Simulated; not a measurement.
Rh12Cl: geometry relaxation (part 1 of 2)

Rh12Cl (slab, 13 atoms in the cell), computed with DFT PBE, scalar-relativistic, plane waves, PAW, PAW set soft_1, no spin polarisation.

The structure derives from an entry of the Crystallography Open Database. The input holds or restrains some coordinates. Forces given for the steps count only the free coordinates. Figures and captions count atoms from 1; the log counts them from 0 in places.

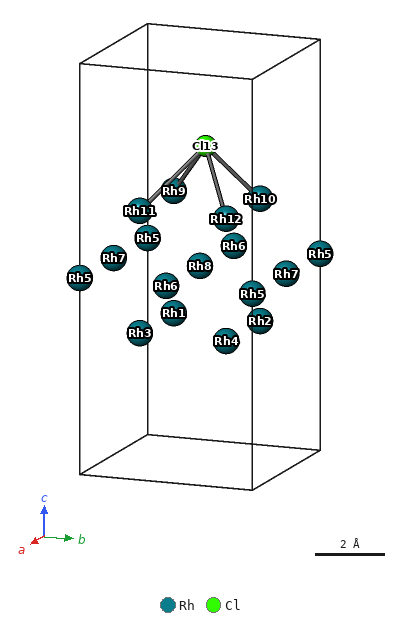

Figure 1. The starting structure (ball-and-stick view of the cell of the calculation, with the vacuum cut short, seen slightly off an axis; atoms are numbered from 1 in the order of the input). An atom can appear more than once, as a periodic image.

### Input file
```yaml
crystal:
  lattice:
    - [5.4165863251, 0.0, 0.0]
    - [0.0, 5.4165863251, 0.0]
    - [0.0, 0.0, 19.173739469]
  atoms:
    - { symbol: Rh, position: [0.25, 0.25, 0.2086186686] }
    - { symbol: Rh, position: [0.25, 0.75, 0.2086186686] }
    - { symbol: Rh, position: [0.75, 0.25, 0.2086186686] }
    - { symbol: Rh, position: [0.75, 0.75, 0.2086186686] }
    - { symbol: Rh, position: [0.0, 0.0, 0.3044995961] }
    - { symbol: Rh, position: [0.0, 0.5, 0.3044995961] }
    - { symbol: Rh, position: [0.5, 0.0, 0.3044995961] }
    - { symbol: Rh, position: [0.5, 0.5, 0.3044995961] }
    - { symbol: Rh, position: [0.25, 0.25, 0.4002213278] }
    - { symbol: Rh, position: [0.25, 0.75, 0.4002213278] }
    - { symbol: Rh, position: [0.75, 0.25, 0.4002213278] }
    - { symbol: Rh, position: [0.75, 0.75, 0.4002213278] }
    - { symbol: Cl, position: [0.4166666667, 0.5, 0.48702433] }
basis:
  ecutwfc: 420
kpoints:
  mp_grid: { grid: [5, 5, 1] }
hamiltonian:
  xc: pbe
  pseudopotentials: { kind: paw, paw: { folder: soft_1 } }
scf:
  occupations: { method: gaussian, width: 0.1 }
output:
  forces: true
  eigenvalues: true
relax:
  adjacent_minimum: "off"
  f_tol: 0.025
  max_steps: 16
  constraints:
    - { sites: [0, 1, 2, 3, 4, 5, 6, 7, 8, 9, 10, 11] }
    - { sites: [12], fix: xy }
efield:
  axis: 3
  dipole_correction: true
  ramp_width: 0.04
```

Machine: 4 threads of Arm Neoverse V1, 24 GiB of memory available, shared host.

Command:
```bash
dft run input.yaml --threads 4 --pin off --max-ram 12288MiB --backend cpu --events-out ev --progress --plain --runs-dir out
```

### Log
```
Engine: dft, aarch64-unknown-linux-gnu
Pseudopotentials: kind: paw
Pseudopotential: Rh, paw, valence charge 17, recommended cutoff 420 eV (normal), [file]
Pseudopotential: Cl, paw, valence charge 7, recommended cutoff 420 eV (normal), [file]
Functional definition: PBE
  parameter kappa = 0.804
  parameter beta = 0.06672455060314922
  exchange = pbe_x(kappa = kappa, mu = beta*pi^2/3)
  correlation = pbe_c(beta = beta)
Crystal: 13 atoms, lattice volume = 562.546 Å³
Basis set: ecut = 420 eV, 10949 PW (Γ), exchange–correlation on 80×80×270 points (8 copies of the dense FFT grid, shifted against one another)
Bands: 127, of which v1, the nominal top of the filled ones, is band 106 counted from 1 (105 counted from 0)
Symmetry: 2 space group operations
Space group: Pm (ITA 6), of the structure as read, at distance tolerance 8.3e-5 Å
k-points: 9 of 25 (time reversal used)
Non-local potential: Rh, projectors of the file, l = 0: 3, l = 1: 2, l = 2: 2, l = 3: 1
Non-local potential: Cl, projectors of the file, l = 0: 2, l = 1: 2, l = 2: 1
PAW form: soft (Blöchl's): semilocal exchange-correlation on the pseudo side does not see the compensation charge
PAW one-centre angular grid: Rh, 590 points (default); XC on 64 Gauss nodes
PAW one-centre angular grid: Cl, 110 points (default); XC on 64 Gauss nodes
Initial density: superposition of atomic densities (neutral atoms: chi_scale 0, normalization atom)
Initial wavefunctions: pseudopotential atomic-orbital guess
Functional: x = pbe(κ = 0.804, μ = 0.2195149727645171), c = pbe(β = 0.06672455060314922)
SCF iter   1: F=—  HF=-77913.447880 eV  |F-HF|=—  |Δ(HF+E_count)|=         —  Δρ=5.23e-2  dr2=2.05e1  ethr=3.10e-3  p=0.000 e·Å  D=5.93e-5 V/Å  ΔV_dip=-0.00 eV  dr2_dipole=4.98e-1  V_vac-E_F(+/−)=5.72/5.72 eV  ⟨swp⟩=8.9  Hψ=5061  notcnv=0  defer=14
efield: sawtooth ramp at fractional position 0.8278 (placed from the atoms, in the widest stretch of the axis that holds none; the zero of the levels goes with the place), width 0.0400; the density the first Hamiltonian is built on has a dipole p = 0.000 e·Å; the dipole correction subtracts the counter field D = 5.93e-5 V/Å, which shifts the + side's vacuum level by -0.00 eV against the − side's; the planar-averaged density in the ramp window peaks in size at 4.8e-5 e/Å³
preconditioner: auto → LDOS  [metal: Δε(μ)=0.084 eV  Ē_g=5.756 eV  σ=0.100 eV  W_gap=0.44  n_scr=102 (ndim 8)  ℏωp=16.8 eV  f_vac=0.596  D(μ)=10.77/eV (n_scr^D=66)  β→1.0]
SCF iter   2: F=—  HF=-77919.648517 eV  |F-HF|=—  |Δ(HF+E_count)|=    6.20e0  Δρ=7.33e-2  dr2=4.25e1  ethr=3.10e-3  p=0.048 e·Å  D=1.54e-2 V/Å  ΔV_dip=-0.30 eV  dr2_dipole=6.46e-1  V_vac-E_F(+/−)=4.49/4.78 eV  ⟨swp⟩=3.7  Hψ=2983  notcnv=0  defer=86
SCF iter   3: F=—  HF=-77909.057090 eV  |F-HF|=—  |Δ(HF+E_count)|=    1.06e1  Δρ=2.07e-2  dr2=3.00e0  ethr=3.10e-3  p=0.031 e·Å  D=1.01e-2 V/Å  ΔV_dip=-0.19 eV  dr2_dipole=2.51e-2  V_vac-E_F(+/−)=4.89/5.08 eV  ⟨swp⟩=3.0  Hψ=2499  notcnv=0  defer=79
SCF iter   4: F=—  HF=-77908.178113 eV  |F-HF|=—  |Δ(HF+E_count)|=   8.79e-1  Δρ=2.62e-3  dr2=7.90e-2  ethr=1.42e-3  p=0.010 e·Å  D=3.16e-3 V/Å  ΔV_dip=-0.06 eV  dr2_dipole=1.31e-2  V_vac-E_F(+/−)=4.93/4.99 eV  ⟨swp⟩=3.0  Hψ=2740  notcnv=0  defer=85
SCF iter   5: F=—  HF=-77908.173667 eV  |F-HF|=—  |Δ(HF+E_count)|=   4.45e-3  Δρ=7.29e-4  dr2=2.93e-3  ethr=3.74e-5  p=0.009 e·Å  D=2.78e-3 V/Å  ΔV_dip=-0.05 eV  dr2_dipole=1.48e-4  V_vac-E_F(+/−)=4.92/4.98 eV  ⟨swp⟩=2.2  Hψ=1519  notcnv=0  defer=85
SCF iter   6: F=—  HF=-77908.173945 eV  |F-HF|=—  |Δ(HF+E_count)|=   2.78e-4  Δρ=3.43e-4  dr2=9.26e-4  ethr=1.39e-6  p=0.003 e·Å  D=8.61e-4 V/Å  ΔV_dip=-0.02 eV  dr2_dipole=1.51e-5  V_vac-E_F(+/−)=4.91/4.92 eV  ⟨swp⟩=2.9  Hψ=2343  notcnv=0  defer=85
SCF iter   7: F=—  HF=-77908.173803 eV  |F-HF|=—  |Δ(HF+E_count)|=   1.42e-4  Δρ=1.17e-4  dr2=1.82e-4  ethr=4.39e-7  p=0.001 e·Å  D=4.30e-4 V/Å  ΔV_dip=-0.01 eV  dr2_dipole=2.12e-6  V_vac-E_F(+/−)=4.91/4.92 eV  ⟨swp⟩=3.1  Hψ=2025  notcnv=0  defer=85
SCF iter   8: F=-77908.173771 eV  HF=-77908.173775 eV  |F-HF|=4.06e-6  |Δ(HF+E_count)|=   2.78e-5  Δρ=3.29e-5  dr2=1.41e-5  ethr=7.41e-9  p=0.001 e·Å  D=1.72e-4 V/Å  ΔV_dip=-0.00 eV  dr2_dipole=1.15e-7  V_vac-E_F(+/−)=4.91/4.91 eV  ⟨swp⟩=15.3  Hψ=6434  notcnv=0
SCF 1 converged in 8 iterations: F = -77908.173771 eV  dr2 = 1.41e-5
  greatest PAW one-centre occupation: 1.000 electrons in one spin orbital (limit 2), on the Rh atom at site 4 (counted from 0), in its partial waves of l = 0
relax step   1: F+E_penalty+E_count = -77908.17377114 eV  Δ(F+E_penalty+E_count) = +0.000e0 eV  max|allowed force component| = 9.213e-1 eV/Å  Δτ_max = 0.0000 Å  (8 SCF iters, dr2 threshold 1.56e-5 eV, accepted)
Initial density: handed on by an earlier stage of this run
Initial wavefunctions: those handed on with the density
iter 1 solved again at ethr=1.38e-5 eV; its pass at ethr=3.10e-3 eV (dr2=2.91e-2 eV) is discarded
SCF iter   1: F=—  HF=-77908.220325 eV  |F-HF|=—  |Δ(HF+E_count)|=         —  Δρ=1.42e-3  dr2=3.17e-2  ethr=1.38e-5  p=0.001 e·Å  D=1.72e-4 V/Å  ΔV_dip=-0.00 eV  dr2_dipole=1.03e-2  V_vac-E_F(+/−)=4.91/4.92 eV  ⟨swp⟩=2.6  Hψ=3300  notcnv=0  defer=82
efield: sawtooth ramp at fractional position 0.8278 (handed on by an earlier solve), width 0.0400; the density the first Hamiltonian is built on has a dipole p = 0.001 e·Å; the dipole correction subtracts the counter field D = 1.72e-4 V/Å, which shifts the + side's vacuum level by -0.00 eV against the − side's; the planar-averaged density in the ramp window peaks in size at 4.9e-5 e/Å³
preconditioner: auto → LDOS  [metal: Δε(μ)=0.059 eV  Ē_g=5.461 eV  σ=0.100 eV  W_gap=0.31  n_scr=102 (ndim 8)  ℏωp=16.8 eV  f_vac=0.601  D(μ)=13.90/eV (n_scr^D=92)  β→1.0]
SCF iter   2: F=—  HF=-77908.218361 eV  |F-HF|=—  |Δ(HF+E_count)|=   1.96e-3  Δρ=1.00e-3  dr2=1.58e-2  ethr=1.38e-5  p=-0.015 e·Å  D=-4.89e-3 V/Å  ΔV_dip=0.09 eV  dr2_dipole=4.11e-3  V_vac-E_F(+/−)=4.99/4.89 eV  ⟨swp⟩=2.0  Hψ=1566  notcnv=0  defer=82
SCF iter   3: F=—  HF=-77908.217484 eV  |F-HF|=—  |Δ(HF+E_count)|=   8.76e-4  Δρ=2.17e-4  dr2=4.35e-4  ethr=7.50e-6  p=-0.013 e·Å  D=-4.17e-3 V/Å  ΔV_dip=0.08 eV  dr2_dipole=3.32e-5  V_vac-E_F(+/−)=4.98/4.90 eV  ⟨swp⟩=2.3  Hψ=1376  notcnv=0  defer=82
SCF iter   4: F=—  HF=-77908.217403 eV  |F-HF|=—  |Δ(HF+E_count)|=   8.16e-5  Δρ=6.56e-5  dr2=5.84e-5  ethr=2.06e-7  p=-0.014 e·Å  D=-4.43e-3 V/Å  ΔV_dip=0.08 eV  dr2_dipole=2.08e-7  V_vac-E_F(+/−)=4.98/4.90 eV  ⟨swp⟩=3.0  Hψ=2204  notcnv=0  defer=82
SCF iter   5: F=-77908.217391 eV  HF=-77908.217391 eV  |F-HF|=6.87e-7  |Δ(HF+E_count)|=   1.13e-5  Δρ=2.07e-5  dr2=3.25e-6  ethr=2.51e-8  p=-0.014 e·Å  D=-4.55e-3 V/Å  ΔV_dip=0.09 eV  dr2_dipole=8.16e-8  V_vac-E_F(+/−)=4.98/4.90 eV  ⟨swp⟩=15.3  Hψ=5077  notcnv=0
SCF 2 converged in 5 iterations: F = -77908.217391 eV  dr2 = 3.25e-6
relax step   2: F+E_penalty+E_count = -77908.21739071 eV  Δ(F+E_penalty+E_count) = -4.362e-2 eV  max|allowed force component| = 4.590e-1 eV/Å  Δτ_max = 0.0637 Å  (5 SCF iters, dr2 threshold 5.30e-5 eV, accepted)
SCF iter   1: F=—  HF=-77908.238427 eV  |F-HF|=—  |Δ(HF+E_count)|=         —  Δρ=1.47e-3  dr2=3.78e-2  ethr=1.73e-4  p=-0.014 e·Å  D=-4.55e-3 V/Å  ΔV_dip=0.09 eV  dr2_dipole=1.27e-2  V_vac-E_F(+/−)=4.99/4.90 eV  ⟨swp⟩=3.2  Hψ=2083  notcnv=0  defer=83
efield: sawtooth ramp at fractional position 0.8278 (handed on by an earlier solve), width 0.0400; the density the first Hamiltonian is built on has a dipole p = -0.014 e·Å; the dipole correction subtracts the counter field D = -4.55e-3 V/Å, which shifts the + side's vacuum level by +0.09 eV against the − side's; the planar-averaged density in the ramp window peaks in size at 4.9e-5 e/Å³
preconditioner: auto → LDOS  [metal: Δε(μ)=0.041 eV  Ē_g=5.449 eV  σ=0.100 eV  W_gap=0.23  n_scr=102 (ndim 8)  ℏωp=16.8 eV  f_vac=0.600  D(μ)=13.81/eV (n_scr^D=92)  β→1.0]
SCF iter   2: F=—  HF=-77908.234913 eV  |F-HF|=—  |Δ(HF+E_count)|=   3.51e-3  Δρ=1.02e-3  dr2=1.71e-2  ethr=1.79e-5  p=-0.033 e·Å  D=-1.08e-2 V/Å  ΔV_dip=0.21 eV  dr2_dipole=4.76e-3  V_vac-E_F(+/−)=5.09/4.88 eV  ⟨swp⟩=2.0  Hψ=1803  notcnv=0  defer=83
SCF iter   3: F=—  HF=-77908.233908 eV  |F-HF|=—  |Δ(HF+E_count)|=   1.00e-3  Δρ=1.77e-4  dr2=3.54e-4  ethr=8.11e-6  p=-0.030 e·Å  D=-9.74e-3 V/Å  ΔV_dip=0.19 eV  dr2_dipole=6.71e-5  V_vac-E_F(+/−)=5.08/4.89 eV  ⟨swp⟩=2.0  Hψ=1252  notcnv=0  defer=83
SCF iter   4: F=—  HF=-77908.233757 eV  |F-HF|=—  |Δ(HF+E_count)|=   1.51e-4  Δρ=4.41e-5  dr2=2.00e-5  ethr=1.68e-7  p=-0.031 e·Å  D=-1.00e-2 V/Å  ΔV_dip=0.19 eV  dr2_dipole=3.79e-7  V_vac-E_F(+/−)=5.08/4.89 eV  ⟨swp⟩=2.6  Hψ=1608  notcnv=0  defer=83
SCF iter   5: F=-77908.233753 eV  HF=-77908.233756 eV  |F-HF|=2.77e-6  |Δ(HF+E_count)|=   1.11e-6  Δρ=2.02e-5  dr2=4.74e-6  ethr=6.24e-9  p=-0.031 e·Å  D=-1.01e-2 V/Å  ΔV_dip=0.19 eV  dr2_dipole=5.25e-9  V_vac-E_F(+/−)=5.08/4.89 eV  ⟨swp⟩=16.1  Hψ=5524  notcnv=0
SCF 3 converged in 5 iterations: F = -77908.233753 eV  dr2 = 4.74e-6
relax step   3: F+E_penalty+E_count = -77908.23375302 eV  Δ(F+E_penalty+E_count) = -1.636e-2 eV  max|allowed force component| = 3.040e-2 eV/Å  Δτ_max = 0.0684 Å  (5 SCF iters, dr2 threshold 1.32e-5 eV, accepted)
SCF iter   1: F=—  HF=-77908.234024 eV  |F-HF|=—  |Δ(HF+E_count)|=         —  Δρ=1.16e-4  dr2=2.58e-4  ethr=1.09e-6  p=-0.031 e·Å  D=-1.01e-2 V/Å  ΔV_dip=0.19 eV  dr2_dipole=8.82e-5  V_vac-E_F(+/−)=5.08/4.89 eV  ⟨swp⟩=2.1  Hψ=1902  notcnv=0
efield: sawtooth ramp at fractional position 0.8278 (handed on by an earlier solve), width 0.0400; the density the first Hamiltonian is built on has a dipole p = -0.031 e·Å; the dipole correction subtracts the counter field D = -1.01e-2 V/Å, which shifts the + side's vacuum level by +0.19 eV against the − side's; the planar-averaged density in the ramp window peaks in size at 4.9e-5 e/Å³
preconditioner: auto → LDOS  [metal: Δε(μ)=0.037 eV  Ē_g=5.447 eV  σ=0.100 eV  W_gap=0.21  n_scr=102 (ndim 8)  ℏωp=16.8 eV  f_vac=0.600  D(μ)=13.86/eV (n_scr^D=92)  β→1.0]
SCF iter   2: F=—  HF=-77908.234025 eV  |F-HF|=—  |Δ(HF+E_count)|=   5.97e-7  Δρ=9.45e-5  dr2=1.56e-4  ethr=1.22e-7  p=-0.033 e·Å  D=-1.06e-2 V/Å  ΔV_dip=0.20 eV  dr2_dipole=3.80e-5  V_vac-E_F(+/−)=5.09/4.89 eV  ⟨swp⟩=2.0  Hψ=1831  notcnv=0
SCF iter   3: F=—  HF=-77908.234008 eV  |F-HF|=—  |Δ(HF+E_count)|=   1.71e-5  Δρ=2.59e-5  dr2=9.13e-6  ethr=7.38e-8  p=-0.033 e·Å  D=-1.05e-2 V/Å  ΔV_dip=0.20 eV  dr2_dipole=1.43e-7  V_vac-E_F(+/−)=5.09/4.89 eV  ⟨swp⟩=2.0  Hψ=1549  notcnv=0
SCF iter   4: F=—  HF=-77908.233835 eV  |F-HF|=—  |Δ(HF+E_count)|=   1.73e-4  Δρ=6.85e-6  dr2=6.84e-7  ethr=4.33e-9  p=-0.033 e·Å  D=-1.06e-2 V/Å  ΔV_dip=0.20 eV  dr2_dipole=1.55e-8  V_vac-E_F(+/−)=5.09/4.89 eV  ⟨swp⟩=3.0  Hψ=1998  notcnv=0
SCF iter   5: F=-77908.233835 eV  HF=-77908.233835 eV  |F-HF|=3.58e-8  |Δ(HF+E_count)|=   5.08e-8  Δρ=2.43e-6  dr2=5.39e-8  ethr=4.74e-11  p=-0.033 e·Å  D=-1.06e-2 V/Å  ΔV_dip=0.20 eV  dr2_dipole=2.28e-9  V_vac-E_F(+/−)=5.09/4.89 eV  ⟨swp⟩=11.7  Hψ=4988  notcnv=0
SCF 4 converged in 5 iterations: F = -77908.233835 eV  dr2 = 5.39e-8
relax step   4: F+E_penalty+E_count = -77908.23383515 eV  Δ(F+E_penalty+E_count) = -8.213e-5 eV  max|allowed force component| = 4.113e-4 eV/Å  Δτ_max = 0.0053 Å  (5 SCF iters, accepted)
```

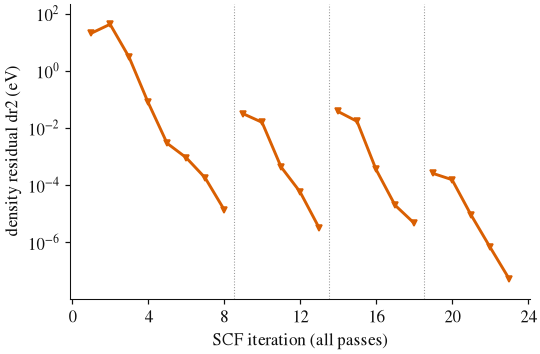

Figure 2. Convergence of the self-consistent field: density residual dr2 against the SCF iteration. The dotted lines part the SCF passes of the relaxation: geometry steps, rejected trials and re-solves on a re-selected basis. The passes take 8, 5, 5 and 5 iterations.

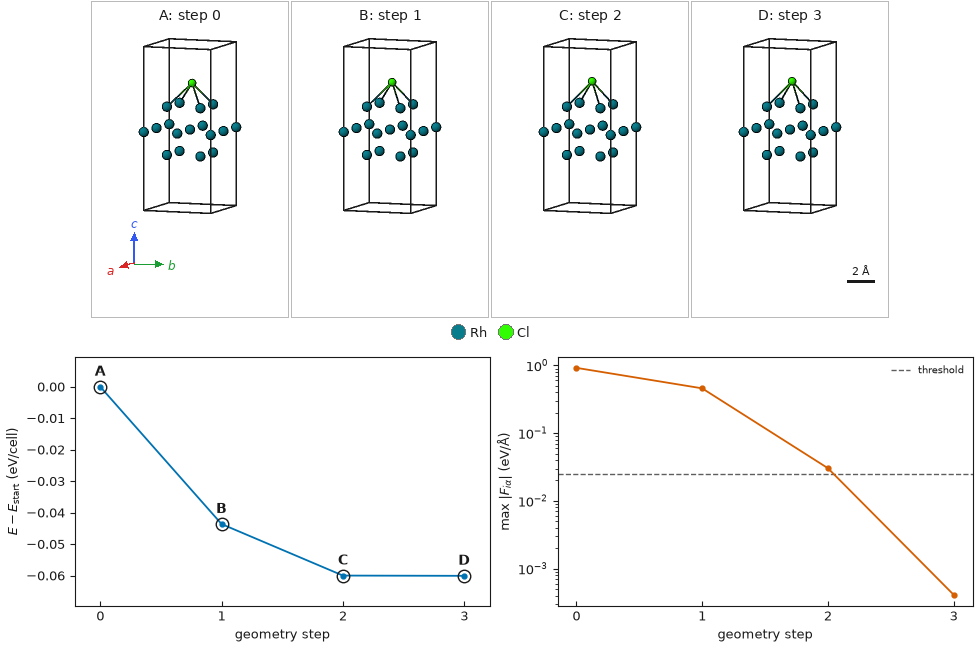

Figure 3. Frames of the restrained relaxation (ball-and-stick view of the cell of the calculation, with the vacuum cut short, seen slightly off an axis) above the curves, on which the letters mark them (the first geometry is step 0 here and step 1 in the log).

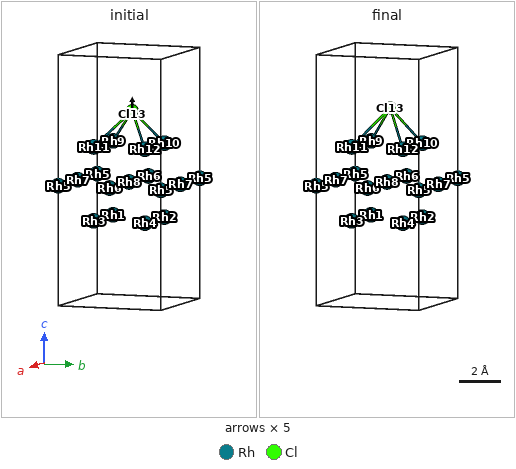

Figure 4. Before (left) and after (right) the restrained relaxation, at one scale (ball-and-stick view of the cell of the calculation, with the vacuum cut short, seen slightly off an axis). The black arrows give the displacements, magnified 5 times. The energy falls by 60.1 meV per cell of the calculation in 3 geometry steps. The largest force component goes from 0.92 to 0.00041 eV/Å. The largest move is that of Cl13, 0.14 Å. Rh stays in place. The cell doesn't change. Among the contacts that change: Rh10–Cl13 2.328 → 2.428 Å, Rh11–Cl13 2.804 → 2.888 Å. Among the angles that change: Rh9–Cl13–Rh12 96.1° → 91.8°, Rh9–Cl13–Rh10 71.1° → 67.8°, Rh9–Cl13–Rh11 62.9° → 60.5°. (Atoms are counted from 1 in the order of the input.)

```
SCF converged after 5 iterations
Free energy (F): -77908.233835 eV
Harris-Foulkes:  -77908.233835 eV  (|F-HF|=3.58e-8)
Internal energy: -77908.164531 eV  (E = F + TS)
E sigma→0 (E₀):  -77908.199183 eV
Entropy (-TS):   -0.069304 eV (-5.331 meV/atom)
Fermi energy:    3.446420 eV
Dipole field:    D = -0.010545 V/Å  (p = -0.032783 e·Å, saw-weighted, corrected)
Work function:   Φ+ = 5.0881 eV   Φ− = 4.8857 eV
Levels:          The Fermi level and band energies are counted from a zero that moves with the ramp; work functions are not
--- Per-component energies (eV) ---
  E_band       = -4837.318130
  E_kinetic    = 6585.371392
  E_local      = -235658.948835  (includes V_loc(G=0)·N_el)
  E_nonlocal   = 3624.471486
  E_hartree    = 113611.898582
  E_xc         = -2515.172210
  E_vxc        = -3136.110141  (∫ρ·V_xc dr)
  E_paw        = -43902.762208  (= ΣΔE_a)
  E_vpaw       = -3474.320187  (= ΣTr[D̂ρ^β])
  E_aug_tail   = 0.000943  (compensation charges beyond the density's cutoff)
  E_efield     = 0.000173  (sawtooth field / dipole correction)
  E_vefield    = -1.581553  (∫n·V_field dr)
  E_ewald      = 80346.976146
  E_smearing   = -0.069304  (= −TS)
  E_closure    = 0.000000  (closes the sum)
  Σ components = -77908.233835   (vs F -77908.233835, Δ=0.00e0)
```

The PBE relaxation behind this (13 atoms in its input) took 71 s of wall time on 4 threads of Arm Neoverse V1. The machine was shared, so the time is rough. The program was a development build.
